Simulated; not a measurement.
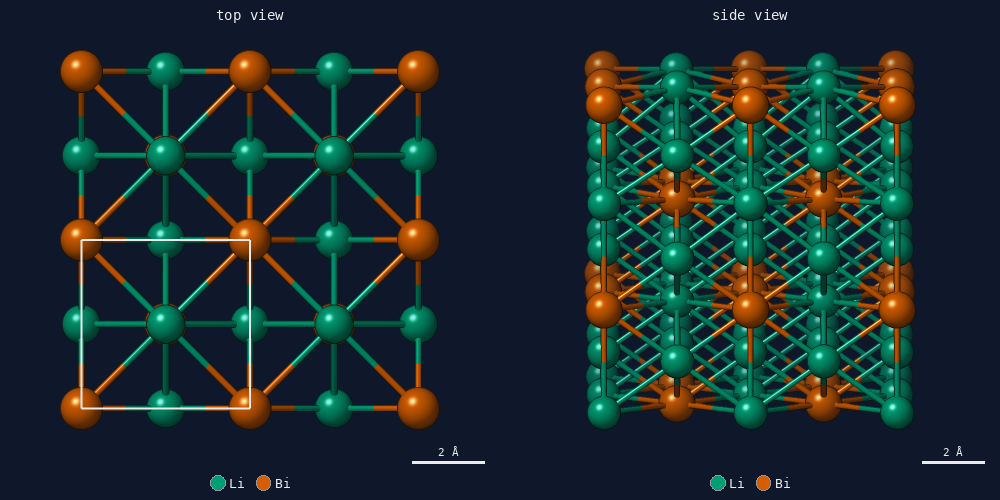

Li3Bi(100) (Fm-3m bulk, the cell from a database of computed structures, not from a measurement, 7 atomic planes (those closer than 0.6 Å count as one), 10 Å, LiBi-terminated, slab composition Li5Bi2), seen from above and from the side.

The calculation used DFT PBEsol, scalar-relativistic, plane waves, PAW. Cutoff 420 eV, 13 × 13 k-points, Gaussian smearing 0.1 eV, dipole correction. The slab is a cut without reconstruction beyond its cell, at the source's lattice constants, with its lower half held fixed and the rest relaxed. No spin polarisation. Spin–orbit coupling is left out; with Bi it can shift levels and gaps. The run couldn't confirm all of its levels under its output density. The run warns that the functional's potential is rough in the thin density of the vacuum, where the tip is; weak contrasts and barriers may feel it.

Images follow the Tersoff–Hamann model: the current is the local density of the sample's states between the Fermi level and the bias, at the tip's centre. Bias windows are sharp sums over the levels of the k mesh.

The calculation's input:

```yaml
crystal:
  lattice:
    - [4.7312461, 0.0, 0.0]
    - [0.0, 4.7312461, 0.0]
    - [0.0, 0.0, 27.0364887315]
  atoms:
    - { symbol: Li, position: [0.0, 0.0, 0.3143899374] }
    - { symbol: Bi, position: [0.5, 0.5, 0.3143899374] }
    - { symbol: Li, position: [0.5, 0.0, 0.3762599548] }
    - { symbol: Li, position: [0.0, 0.5, 0.3762599548] }
    - { symbol: Li, position: [0.5, 0.5, 0.4381299826] }
    - { symbol: Bi, position: [0.0, 0.0, 0.4381299826] }
    - { symbol: Li, position: [0.0, 0.5, 0.5000057279] }
    - { symbol: Li, position: [0.5, 0.0, 0.5000057279] }
    - { symbol: Li, position: [0.0, 0.0, 0.565647385] }
    - { symbol: Bi, position: [0.5, 0.5, 0.5605862474] }
    - { symbol: Li, position: [0.5, 0.0, 0.6237228173] }
    - { symbol: Li, position: [0.0, 0.5, 0.6237228173] }
    - { symbol: Li, position: [0.5, 0.5, 0.6948431082] }
    - { symbol: Bi, position: [0.0, 0.0, 0.6844529077] }
basis:
  ecutwfc: 420
  fft_grid_basis: typed
kpoints:
  mp_grid: { grid: [13, 13, 1] }
hamiltonian:
  xc: pbesol
scf:
  occupations: { method: gaussian, width: 0.1 }
output:
  forces: true
  eigenvalues: true
  band_densities:
    - { e_range: [-2.0, -1.0] }
    - { e_range: [-1.0, -0.5] }
    - { e_range: [-0.5, -0.25] }
    - { e_range: [-0.25, 0.0] }
    - { e_range: [0.0, 0.25] }
    - { e_range: [0.25, 0.5] }
    - { e_range: [0.5, 1.0] }
    - { e_range: [1.0, 1.5] }
  band_residual_tolerance: 1.0e-05
  write_potential: true
  elf: true
  write_density: true
  volumetric_format: npy
efield:
  axis: 3
  dipole_correction: true
  ramp_width: 0.04
checkpoint:
  read: start.run
  write: ck
  compress: false
  write_wavefunctions: false
  write_every: 100000
```

Command:

```sh
dft run input.yaml --threads 2 --pin off --max-ram 4423MiB --backend cpu --events-out ev --progress --plain --runs-dir out
```

Cost without the relaxation before it: 87 s on 2 threads of Intel(R) Xeon(R) Platinum 8488C (Sapphire Rapids) (shared host), peak memory 1.2 GiB.

Q: What does a constant-current image at a set point of 4.3 × 10⁻⁴ e/Å³ show at −2.00 V?

A: The brightest spots lie over the top Bi atoms; the darkest points are over the top Li atoms. The corrugation is 70 pm at a mean tip height of 2.9 Å.

Q: Predict the constant-current image at a set point of 4.9 × 10⁻⁵ e/Å³ at +0.25 V.

A: The brightest spots lie over the top Bi atoms; the darkest points are over the top Li atoms. The corrugation is 66 pm at a mean tip height of 2.9 Å.

The computed images, with the atoms seen from above drawn over one corner (deeper ones smaller):

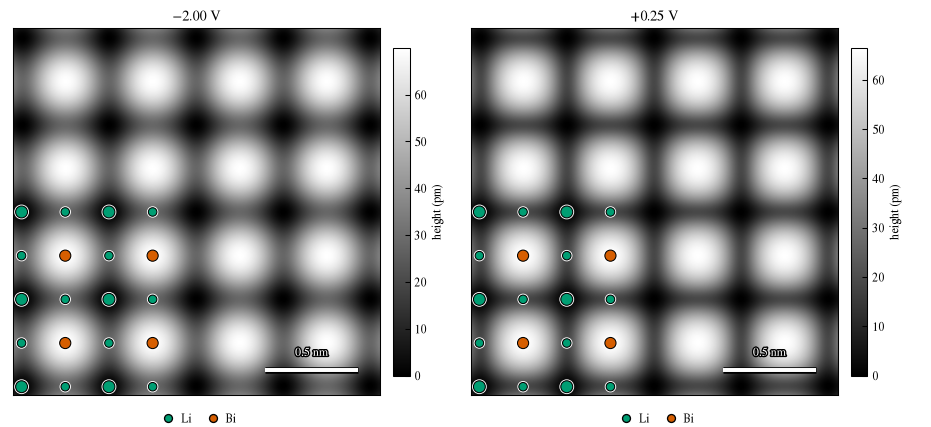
